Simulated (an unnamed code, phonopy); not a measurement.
# Grüneisen parameters and expansion of NbC (Niobocarbide, Fm-3m), part 3 of 3

Which modes of NbC (Niobocarbide) drive its thermal expansion?

unnamed code; DFT PBEsol, scalar-relativistic, plane waves, PAW; PAW set soft_1.

So far. Step 9 (Phonons, V/V0 0.985): No mode is imaginary beyond numerical noise at the solved wavevectors. The highest zone-centre mode (no LO–TO term) moved by +3.0 % for a volume change of -1.5 %. Step 10 (Single point at a scaled cell, V/V0 1.03): The run ends at a pressure of -8.89 GPa.

## 11. Phonons, V/V0 1.03

Phonons at this volume give one point of F(V, T); meshes stay fixed along the series.

Input file input.yaml:

```yaml
crystal:
  lattice:
    - [0.0, 2.2469120325, 2.2469120325]
    - [2.2469120325, 0.0, 2.2469120325]
    - [2.2469120325, 2.2469120325, 0.0]
  atoms:
    - { symbol: Nb, position: [0.0, 0.0, 0.0] }
    - { symbol: C, position: [0.5, 0.5, 0.5] }
kpoints:
  mp_grid: { grid: [16, 16, 16] }
hamiltonian:
  xc: pbesol
  pseudopotentials: { kind: paw, paw: { folder: soft_1 }, xc_functional: pbe }
scf:
  occupations: { method: methfessel_paxton, width: 0.2 }
  lower_state_search: "off"
output:
  eigenvalues: true
phonons:
  method: dfpt
  qmesh: [4, 4, 4]
  temperatures: { t_max: 1000, t_step: 50 }
  qpath:
    path:
      - [[0.0, 0.0, 0.0], [0.5, 0.0, 0.5], [0.625, 0.25, 0.625]]
      - [[0.375, 0.375, 0.75], [0.0, 0.0, 0.0], [0.5, 0.5, 0.5], [0.5, 0.25, 0.75], [0.5, 0.0, 0.5]]
    npoints: 10
```

Command:

```console
dft run input.yaml --threads 8 --pin off --max-ram 16384MiB --backend cpu --events-out ev --progress --plain --runs-dir out
```

Numbers of over 12 decimals in the logs are rounded to 6 here.

Log:

```text
[...]
Crystal: 2 atoms, lattice volume = 22.688 Å³
Basis set: ecut = 420 eV, 459 PW (Γ), exchange–correlation on 48×48×48 points (8 copies of the dense FFT grid, shifted against one another)
Bands: 13, of which v1, the nominal top of the filled ones, is band 9 counted from 1 (8 counted from 0)
Symmetry: 48 space group operations
k-points: 145 of 4096
[...]
k-point 144: bands = [... 5 lower, 13.7787, 13.9995, 13.9995, 19.8651, 19.8651, 21.5264, 23.4300, 23.6333, ... 4 higher]
[...]
ASR residual: 9.054e-6 → 0.000e0 eV/Å²; symmetrization residual: 1.563e-6 eV/Å²
  ASR residual per site (eV/Å²): 9.05e-6 1.14e-6
  Γ frequencies (cm⁻¹): 0.00 0.00 0.00 513.51 513.51 513.51
--- Phonons (arbitrary-q DFPT): 8 irreducible q on the 4×4×4 mesh ---
[...]
interpolated dispersion: 62 rows × 6 modes
[...]
[key lines of the parts left out:]
SCF converged after 9 iterations
Free energy (F): -4743.397848 eV
Fermi energy:    18.338314 eV
```

The job ended after 3.8 min (8 threads of Arm Neoverse N1, shared host; peak memory 3.3 GiB; 28 min of CPU time).

No LO-TO term. The phonon branches at the labelled points (cm⁻¹):

| point | branch 1 | branch 2 | branch 3 | branch 4 | branch 5 | branch 6 |
| --- | --- | --- | --- | --- | --- | --- |
| Γ | 0 | 0 | 0 | 514 | 514 | 514 |
| X | 200 | 200 | 228 | 532 | 532 | 570 |
| U | 177 | 216 | 222 | 537 | 550 | 570 |
| jump to K | 177 | 216 | 222 | 537 | 550 | 570 |
| Γ | 0 | 0 | 0 | 514 | 514 | 514 |
| L | 95 | 95 | 135 | 569 | 569 | 630 |
| W | 175 | 217 | 217 | 527 | 527 | 580 |
| X | 200 | 200 | 228 | 532 | 532 | 570 |

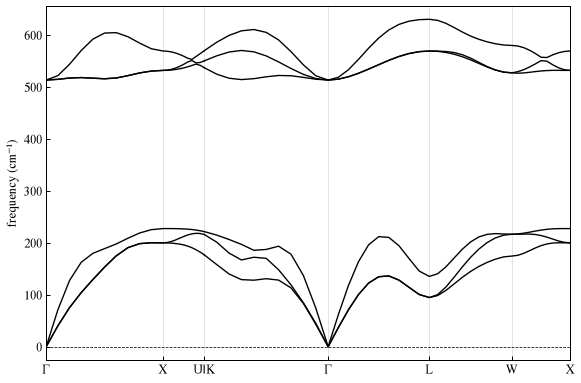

Phonon branches along the path.

No mode is imaginary beyond numerical noise at the solved wavevectors. The highest zone-centre mode (no LO–TO term) moved by -5.8 % for a volume change of +3.0 %.

## 12. A cell at another volume, V/V0 0.97

Symmetry fixes every atom, so a single point at the scaled cell gives the energy and pressure of this member.

The cell differs from the one that the last finished run ended in (a 3.178 → 3.115 Å, b 3.178 → 3.115 Å, c 3.178 → 3.115 Å).

input.yaml, the sections that differ from step 11:

```yaml
crystal:
  lattice:
    - [0.0, 2.2024069717, 2.2024069717]
    - [2.2024069717, 0.0, 2.2024069717]
    - [2.2024069717, 2.2024069717, 0.0]
  atoms:
    - { symbol: Nb, position: [0.0, 0.0, 0.0] }
    - { symbol: C, position: [0.5, 0.5, 0.5] }
output:
  forces: true
  stress: true
  eigenvalues: true
# kpoints, hamiltonian, scf: as in step 11
# phonons: removed
```

Log:

```text
[...]
Crystal: 2 atoms, lattice volume = 21.366 Å³
Basis set: ecut = 420 eV, 411 PW (Γ), exchange–correlation on 48×48×48 points (8 copies of the dense FFT grid, shifted against one another)
Bands: 13, of which v1, the nominal top of the filled ones, is band 9 counted from 1 (8 counted from 0)
Symmetry: 48 space group operations
[...]
k-points: 145 of 4096
[...]
k-point 0: bands = [... 5 lower, 18.2136, 18.2136, 18.2136, 19.3896, 19.3896, 19.3896, 20.0129, 20.0129, ... 4 higher]
  k-point 1: bands = [... 5 lower, 17.7402, 18.0500, 18.0500, 18.7776, 18.7776, 19.6672, 20.9973, 20.9973, ... 4 higher]
  k-point 2: bands = [... 5 lower, 16.8320, 17.2412, 17.2412, 18.8474, 18.8474, 20.0628, 22.3513, 22.3513, ... 4 higher]
  k-point 144: bands = [... 5 lower, 14.8021, 15.1227, 15.1227, 21.2525, 21.2525, 23.1263, 25.1712, 25.5074, ... 4 higher]
[key lines of the parts left out:]
SCF converged after 7 iterations
Free energy (F): -4743.395736 eV
Fermi energy:    19.609221 eV
P = ⅓ Tr σ = 10.4064 GPa (104.064 kbar)
```

Wall time 1.1 s (8 threads); peak memory 0.34 GiB; 6 s of CPU time.

The run ends at a pressure of 10.41 GPa.

## 13. Lattice dynamics at this volume, V/V0 0.97

The same q-mesh and k-mesh are kept at every volume, so that much of their error can cancel in the differences.

input.yaml, as its differences from that of step 12:

```diff
@@ -17,4 +17,11 @@
 output:
-  forces: true
-  stress: true
   eigenvalues: true
+phonons:
+  method: dfpt
+  qmesh: [4, 4, 4]
+  temperatures: { t_max: 1000, t_step: 50 }
+  qpath:
+    path:
+      - [[0.0, 0.0, 0.0], [0.5, 0.0, 0.5], [0.625, 0.25, 0.625]]
+      - [[0.375, 0.375, 0.75], [0.0, 0.0, 0.0], [0.5, 0.5, 0.5], [0.5, 0.25, 0.75], [0.5, 0.0, 0.5]]
+    npoints: 10
```

Log:

```text
[...]
Crystal: 2 atoms, lattice volume = 21.366 Å³
Basis set: ecut = 420 eV, 411 PW (Γ), exchange–correlation on 48×48×48 points (8 copies of the dense FFT grid, shifted against one another)
Bands: 13, of which v1, the nominal top of the filled ones, is band 9 counted from 1 (8 counted from 0)
Symmetry: 48 space group operations
k-points: 145 of 4096
[...]
k-point 144: bands = [... 5 lower, 14.8021, 15.1227, 15.1227, 21.2525, 21.2525, 23.1262, 25.1712, 25.5073, ... 4 higher]
[...]
ASR residual: 2.378e-5 → 0.000e0 eV/Å²; symmetrization residual: 1.527e-6 eV/Å²
  ASR residual per site (eV/Å²): 2.38e-5 1.49e-5
  Γ frequencies (cm⁻¹): 0.00 0.00 0.00 577.63 577.63 577.63
--- Phonons (arbitrary-q DFPT): 8 irreducible q on the 4×4×4 mesh ---
[...]
interpolated dispersion: 62 rows × 6 modes
[...]
[key lines of the parts left out:]
SCF converged after 9 iterations
Free energy (F): -4743.395736 eV
Fermi energy:    19.609202 eV
```

The job ended after 3.7 min (8 threads; peak memory 3.2 GiB).

No LO-TO term. Phonon branches along the path, in cm⁻¹:

| point | branch 1 | branch 2 | branch 3 | branch 4 | branch 5 | branch 6 |
| --- | --- | --- | --- | --- | --- | --- |
| Γ | 0 | 0 | 0 | 578 | 578 | 578 |
| X | 216 | 216 | 256 | 591 | 591 | 624 |
| U | 202 | 240 | 245 | 593 | 605 | 624 |
| jump to K | 202 | 240 | 245 | 593 | 605 | 624 |
| Γ | 0 | 0 | 0 | 578 | 578 | 578 |
| L | 130 | 130 | 172 | 625 | 625 | 683 |
| W | 204 | 237 | 237 | 584 | 584 | 632 |
| X | 216 | 216 | 256 | 591 | 591 | 624 |

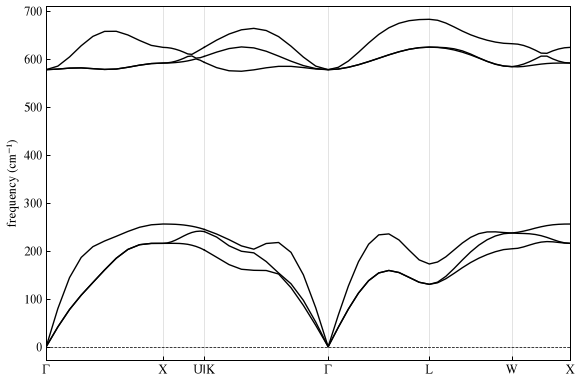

Phonon branches along the path.

No mode is imaginary beyond numerical noise at the solved wavevectors. The highest zone-centre mode (no LO–TO term) moved by +6.0 % for a volume change of -3.0 %.

## 14. Single point at a scaled cell, V/V0 1.05

Symmetry fixes every atom, so a single point at the scaled cell gives the energy and pressure of this member.

The cell differs from the one that the last finished run ended in (a 3.115 → 3.198 Å, b 3.115 → 3.198 Å, c 3.115 → 3.198 Å).

input.yaml, the sections that differ from step 13:

```yaml
crystal:
  lattice:
    - [0.0, 2.2613620247, 2.2613620247]
    - [2.2613620247, 0.0, 2.2613620247]
    - [2.2613620247, 2.2613620247, 0.0]
  atoms:
    - { symbol: Nb, position: [0.0, 0.0, 0.0] }
    - { symbol: C, position: [0.5, 0.5, 0.5] }
output:
  forces: true
  stress: true
  eigenvalues: true
# kpoints, hamiltonian, scf: as in step 13
# phonons: removed
```

Log:

```text
[...]
Crystal: 2 atoms, lattice volume = 23.128 Å³
Basis set: ecut = 420 eV, 459 PW (Γ), exchange–correlation on 48×48×48 points (8 copies of the dense FFT grid, shifted against one another)
Bands: 13, of which v1, the nominal top of the filled ones, is band 9 counted from 1 (8 counted from 0)
Symmetry: 48 space group operations
[...]
k-points: 145 of 4096
[...]
k-point 0: bands = [... 5 lower, 16.6867, 16.6867, 16.6867, 17.7869, 17.7869, 17.7869, 18.2775, 18.2775, ... 4 higher]
  k-point 1: bands = [... 5 lower, 16.2450, 16.5306, 16.5306, 17.1950, 17.1950, 18.0318, 19.2134, 19.2134, ... 4 higher]
  k-point 2: bands = [... 5 lower, 15.3827, 15.7747, 15.7747, 17.2578, 17.2578, 18.3802, 20.4588, 20.4588, ... 4 higher]
  k-point 144: bands = [... 5 lower, 13.4615, 13.6547, 13.6547, 19.4343, 19.4343, 21.0312, 22.8918, 23.0549, ... 4 higher]
[key lines of the parts left out:]
SCF converged after 7 iterations
Free energy (F): -4743.366130 eV
Fermi energy:    17.943393 eV
P = ⅓ Tr σ = -14.0944 GPa (-140.944 kbar)
```

Run time: 1.1 s. Hardware: 8 threads; peak memory 0.34 GiB; 6.3 s of CPU time.

The run ends at a pressure of -14.09 GPa.

## 15. Lattice dynamics at this volume, V/V0 1.05

Phonons at this volume give one point of F(V, T); meshes stay fixed along the series.

input.yaml, as its differences from that of step 14:

```diff
@@ -17,4 +17,11 @@
 output:
-  forces: true
-  stress: true
   eigenvalues: true
+phonons:
+  method: dfpt
+  qmesh: [4, 4, 4]
+  temperatures: { t_max: 1000, t_step: 50 }
+  qpath:
+    path:
+      - [[0.0, 0.0, 0.0], [0.5, 0.0, 0.5], [0.625, 0.25, 0.625]]
+      - [[0.375, 0.375, 0.75], [0.0, 0.0, 0.0], [0.5, 0.5, 0.5], [0.5, 0.25, 0.75], [0.5, 0.0, 0.5]]
+    npoints: 10
```

Log:

```text
[...]
Crystal: 2 atoms, lattice volume = 23.128 Å³
Basis set: ecut = 420 eV, 459 PW (Γ), exchange–correlation on 48×48×48 points (8 copies of the dense FFT grid, shifted against one another)
Bands: 13, of which v1, the nominal top of the filled ones, is band 9 counted from 1 (8 counted from 0)
Symmetry: 48 space group operations
k-points: 145 of 4096
[...]
k-point 144: bands = [... 5 lower, 13.4615, 13.6547, 13.6547, 19.4342, 19.4342, 21.0311, 22.8918, 23.0548, ... 4 higher]
[...]
ASR residual: 5.256e-5 → 0.000e0 eV/Å²; symmetrization residual: 1.529e-6 eV/Å²
  ASR residual per site (eV/Å²): 5.26e-5 1.66e-5
  Γ frequencies (cm⁻¹): 0.00 0.00 0.00 492.87 492.87 492.87
--- Phonons (arbitrary-q DFPT): 8 irreducible q on the 4×4×4 mesh ---
[...]
interpolated dispersion: 62 rows × 6 modes
[...]
[key lines of the parts left out:]
SCF converged after 9 iterations
Free energy (F): -4743.366130 eV
Fermi energy:    17.943355 eV
```

It took 3.8 min on 8 threads; peak memory 3.3 GiB.

No mode is imaginary beyond numerical noise at the solved wavevectors. The highest zone-centre mode (no LO–TO term) moved by -9.6 % for a volume change of +5.0 %.

## 16. How the modes move with volume

This step: DFT PBEsol, scalar-relativistic, plane waves, PAW; PAW set soft_1 (phonopy 4.10.0).

Numbers from this step:

```
share of modes with a negative Grüneisen parameter : 0
```

Mean Grüneisen, by row:

| T (K) | heat-capacity-weighted mean | root mean square |
| --- | --- | --- |
| 50 | 2.292 | 2.469 |
| 100 | 2.176 | 2.315 |
| 200 | 2.019 | 2.137 |
| 300 | 1.943 | 2.05 |
| 500 | 1.894 | 1.993 |
| 800 | 1.875 | 1.971 |

Mean mode Grueneisen parameter against wavenumber:

| wavenumber (cm⁻¹) | mean mode Grueneisen parameter |
| --- | --- |
| 11 | - |
| 55 | 0.527 |
| 77 | 1.28 |
| 120 | 2.56 |
| 164 | 2.48 |
| 208 | 1.81 |
| 230 | 1.69 |
| 274 | - |
| 317 | - |
| 339 | - |
| 383 | - |
| 427 | - |
| 449 | - |
| 492 | - |
| 536 | 1.84 |
| 580 | 1.61 |
| 602 | 1.51 |
| 646 | 1.37 |

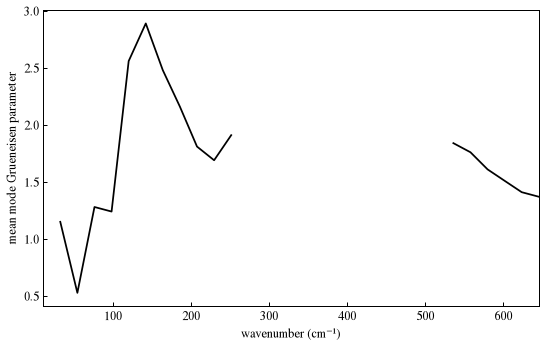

Mean mode Grueneisen parameter, plotted against wavenumber.

Volume series, by row:

| V/V0 | V (Å³/atom) | pressure (GPa) | E - E0 (meV/atom) | gap (eV) | zero-point energy (meV/atom) | lowest on the path (cm⁻¹) | highest at Gamma without the LO-TO term (cm⁻¹) |
| --- | --- | --- | --- | --- | --- | --- | --- |
| 0.97 | 10.68 | 10.41 | 10.46 | 0 | 75.72 | 0 | 577.6 |
| 0.985 | 10.85 | 5.004 | 2.551 | 0 | 73.83 | 0 | 561.3 |
| 1 | 11.01 | 0.007 | 0 | 0 | 71.98 | 0 | 545.1 |
| 1.015 | 11.18 | -4.615 | 2.401 | 0 | 70.15 | 0 | 529.2 |
| 1.03 | 11.34 | -8.89 | 9.396 | 0 | 68.34 | 0 | 513.5 |
| 1.05 | 11.56 | -14.09 | 25.25 | 0 | 65.96 | 0 | 492.9 |

Table of optical frequency at Gamma without the LO-TO term, mode 4 by V/V0:

| V/V0 | optical frequency at Gamma without the LO-TO term, mode 4 (cm⁻¹) |
| --- | --- |
| 0.9700 | 578 |
| 0.9850 | 561 |
| 1.0000 | 545 |
| 1.0150 | 529 |
| 1.0300 | 514 |
| 1.0500 | 493 |

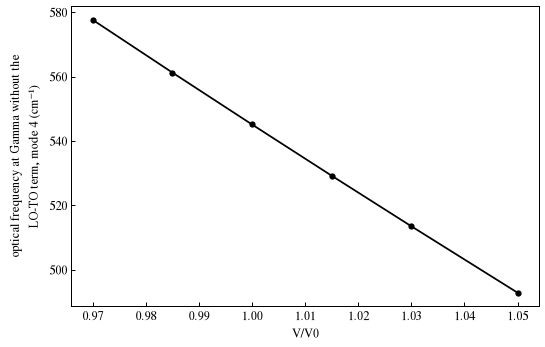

Optical frequency at Gamma without the LO-TO term, mode 4 against V/V0.

Grüneisen at points, by row:

| point | branch | frequency (cm⁻¹) | mode Grüneisen parameter |
| --- | --- | --- | --- |
| Γ | 4 | 545.1 | 1.96 |
| X | 1 | 207.9 | 1.24 |
| X | 3 | 242 | 1.95 |
| X | 4 | 561.1 | 1.76 |
| X | 6 | 596 | 1.53 |
| U | 1 | 189.4 | 2.18 |
| U | 2 | 228 | 1.75 |
| U | 3 | 233.4 | 1.64 |
| U | 4 | 564.4 | 1.64 |
| U | 5 | 577.4 | 1.58 |
| U | 6 | 596.6 | 1.52 |
| K | 1 | 189.4 | 2.18 |
| K | 2 | 228 | 1.75 |
| K | 3 | 233.4 | 1.64 |
| K | 4 | 564.4 | 1.64 |
| K | 5 | 577.4 | 1.58 |
| K | 6 | 596.6 | 1.52 |
| L | 1 | 112.9 | 5.19 |
| L | 3 | 154 | 4 |
| L | 4 | 596.5 | 1.54 |
| L | 6 | 656.1 | 1.32 |
| W | 1 | 189.2 | 2.6 |
| W | 2 | 227.1 | 1.51 |
| W | 4 | 555 | 1.7 |
| W | 6 | 605.5 | 1.42 |

## 17. Free-energy fit

Numbers from this step:

* volume expansion coefficient at 300 K: 17.91 1e-6/K
* isothermal bulk modulus at 300 K: 306.6 GPa
* C_P at 300 K: 18.68 J/mol-atom/K
* Grüneisen parameter at 300 K: 1.988

Table of energy (each curve on its own zero) by volume; values in meV/atom:

| volume (Å³/atom) | static | F at 0 K | F at 300 K | F at 1300 K |
| --- | --- | --- | --- | --- |
| 10.683 | 10.5 | 15.2 | 17.6 | 34.9 |
| 10.848 | 2.55 | 5.39 | 6.93 | 17.7 |
| 11.013 | 0 | 0.98 | 1.61 | 5.71 |
| 11.179 | 2.4 | 1.55 | 1.2 | -1.55 |
| 11.344 | 9.4 | 6.74 | 5.36 | -4.45 |
| 11.564 | 25.2 | 20.2 | 17.4 | -2.24 |

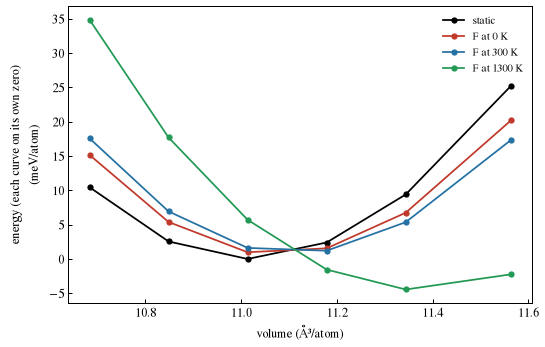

Energy (each curve on its own zero), plotted against volume.

Phonopy-qha, vinet fit of F(V) at each temperature; no electronic free energy. Qha vinet, by row:

| T (K) | fitted volume (Å³/atom) | alpha_V (1e-6/K) | B_T (GPa) | C_P (J/mol-atom/K) | Grueneisen |
| --- | --- | --- | --- | --- | --- |
| 100 | 11.08 | 7.75 | 313.3 | 7.335 | 2.196 |
| 150 | 11.08 | 11.36 | 311.9 | 11.16 | 2.125 |
| 200 | 11.09 | 14.11 | 310.3 | 14.3 | 2.057 |
| 250 | 11.1 | 16.26 | 308.5 | 16.79 | 2.013 |
| 300 | 11.11 | 17.91 | 306.6 | 18.68 | 1.988 |
| 350 | 11.12 | 19.18 | 304.6 | 20.1 | 1.973 |
| 400 | 11.13 | 20.18 | 302.5 | 21.16 | 1.964 |
| 450 | 11.14 | 20.98 | 300.4 | 21.98 | 1.96 |
| 500 | 11.15 | 21.66 | 298.2 | 22.63 | 1.959 |
| 550 | 11.17 | 22.24 | 296 | 23.14 | 1.959 |
| 600 | 11.18 | 22.76 | 293.8 | 23.57 | 1.961 |
| 650 | 11.19 | 23.22 | 291.5 | 23.92 | 1.964 |
| 700 | 11.2 | 23.66 | 289.2 | 24.22 | 1.968 |
| 750 | 11.22 | 24.07 | 286.9 | 24.49 | 1.973 |
| 800 | 11.23 | 24.46 | 284.5 | 24.72 | 1.978 |
| 850 | 11.25 | 24.84 | 282.1 | 24.93 | 1.983 |
| 900 | 11.26 | 25.21 | 279.7 | 25.12 | 1.989 |
| 950 | 11.27 | 25.58 | 277.2 | 25.3 | 1.996 |
| 1000 | 11.29 | 25.95 | 274.7 | 25.47 | 2.002 |
| 1050 | 11.3 | 26.32 | 272.2 | 25.63 | 2.009 |
| 1100 | 11.32 | 26.7 | 269.7 | 25.78 | 2.016 |
| 1150 | 11.33 | 27.08 | 267.1 | 25.93 | 2.024 |
| 1200 | 11.35 | 27.46 | 264.5 | 26.07 | 2.031 |
| 1250 | 11.36 | 27.86 | 261.9 | 26.22 | 2.039 |

Table of volume expansion coefficient, phonopy-qha, Vinet by temperature:

| temperature (K) | volume expansion coefficient, phonopy-qha, Vinet (1e-6/K) |
| --- | --- |
| 100 | 7.75 |
| 200 | 14.1 |
| 300 | 17.9 |
| 400 | 20.2 |
| 500 | 21.7 |
| 600 | 22.8 |
| 700 | 23.7 |
| 800 | 24.5 |
| 900 | 25.2 |
| 1000 | 25.9 |
| 1100 | 26.7 |
| 1200 | 27.5 |

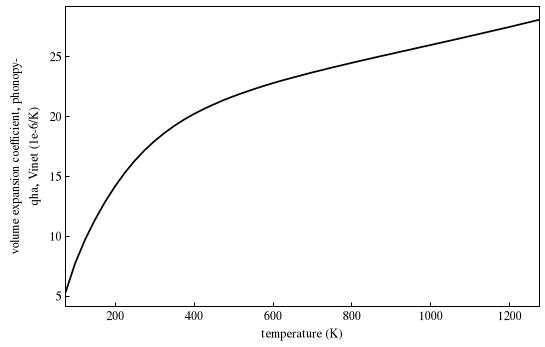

Volume expansion coefficient, phonopy-qha, Vinet against temperature.

The fit gives a volume expansion of 17.9 × 10⁻⁶/K at 300 K.

## 18. What came out

- volume expansion coefficient at 300 K: 17.91 1e-6/K
- isothermal bulk modulus at 300 K: 306.6 GPa
- C_P at 300 K: 18.68 J/mol-atom/K
- Grüneisen parameter at 300 K: 1.988
- mean mode Grüneisen parameter at 300 K: 1.94

**Reading.** Near room temperature NbC (Niobocarbide) expands by 17.9 × 10⁻⁶/K in volume by PBEsol, with C_P = 18.7 J/(mol K) per mole of atoms and B_T = 307 GPa. C_P at room temperature is 75 % of the classical 3R an atom, so the stiffest modes are still partly frozen out. The fit leaves out the electrons' free energy, which adds to C_P and to the expansion of a metal at high temperature. The heat-capacity-weighted Grüneisen parameter goes from 2.29 at 50 K to 1.88 at 800 K. Weighting γ by the density of states and each mode's heat capacity at 300 K, modes below 220 cm⁻¹ give about 60 % of the sum of γC that drives the expansion, those up to 440 cm⁻¹ 10 % and the rest 30 %. Among the labelled points γ is largest for branch 1 at L (113 cm⁻¹, 5.2) and smallest for branch 1 at X (208 cm⁻¹, 1.2). The PAW files were made for PBE and are used here under another functional, for which the program regenerates the frozen cores.

[Logs are printed without paths, hosts, clocks, repeated set-up lines and the standing remarks that a program may print on its own settings, such as how far it seeks lower states.]

[Hosts, paths, dates, database ids (printed as entryN), source tags and the programs' standing remarks are cut or masked in the printed files.]

[A step with changed settings may run another functional than the one named; its input shows which.]

[Of the runs on displaced cells, only some may be shown.]
